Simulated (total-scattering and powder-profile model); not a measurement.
# A simulated diffractometer scan of Al₂FeO₄

Hercynite (Al₂FeO₄) (space group Fd3̄m, No. 227), a = 8.156 Å. The scan is simulated, not measured: kinematic lines for neutrons of 2.41 Å (nuclear scattering alone), an instrument's peak width, crystallites of 60 nm, a background and counting noise; each point is the mean of four steps.

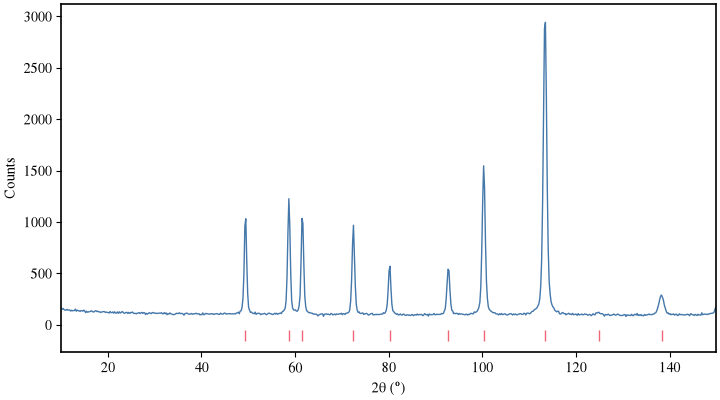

The ticks mark the lines that reach 0.4 % of the strongest; all nine that reach 3 % of the strongest form maxima of their own. The highest peak, at 113.40°, is (440) with d = 1.442 Å. Between the peaks the scan holds about 95 counts, which scatter by about 5 by chance, so lines under some 0.5 % of the highest peak are lost in noise.
